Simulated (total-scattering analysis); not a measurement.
# The corundum-type solid solution (Cr₀.₈₁,Fe₀.₁₉)₂O₃ on heating

720 atoms of the corundum-type solid solution (Cr₀.₈₁,Fe₀.₁₉)₂O₃ were heated step by step at zero pressure. The method: classical molecular dynamics, Morse and Coulomb pair potential with partial charges (Pedone, Malavasi, Menziani, Cormack and Segre, J. Phys. Chem. B 110, 11780 (2006)). Each point is an average over 5.2 ps; the energy holds the mean potential energy and 3/2 kT of motion. The run at 3470 K is left out, neither a sound crystal nor a full liquid.

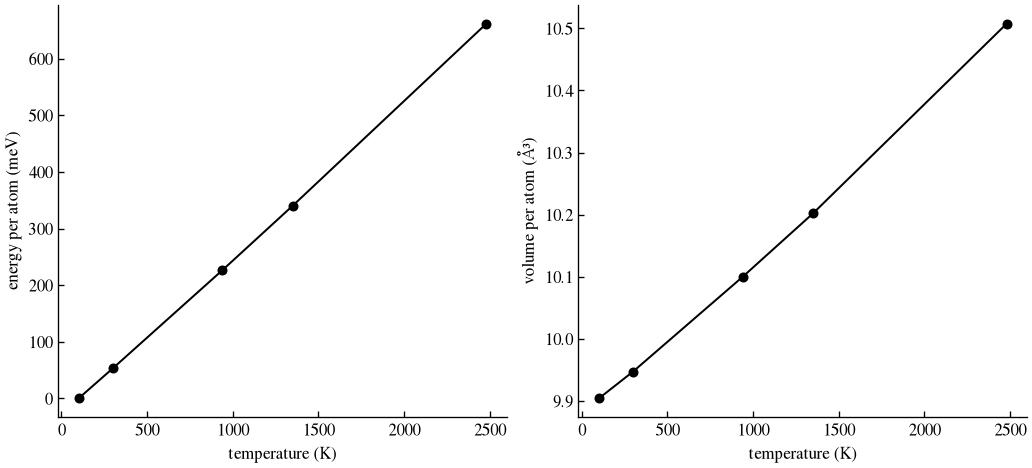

In the crystal the energy rises in a nearly straight line. Up to 940 K its slope is 3.13 k per atom (k is Boltzmann's constant). Classical mechanics gives 3 k for atoms on harmonic springs, half in motion and half in the springs: the rule of Dulong and Petit. The small difference comes from forces that aren't quite harmonic. Quantum effects, which this run leaves out, would lower it at low temperature. The volume per atom grows with it. A straight line up to 940 K means a linear expansion coefficient of 7.8 × 10⁻⁶ per K (a third of the relative slope of the volume). That is this potential's value, not a measured one. None of the runs shown melted in its few picoseconds. A small perfect crystal without a surface can be heated well beyond its melting point before it melts.

Values given without a source come from calculations.

Run time: 3.6 min on 1 thread of Intel Xeon Platinum 8559C (Emerald Rapids), shared host (LAMMPS, dynamics of 58051 steps in all, Cr13Fe3O24, 720 atoms).
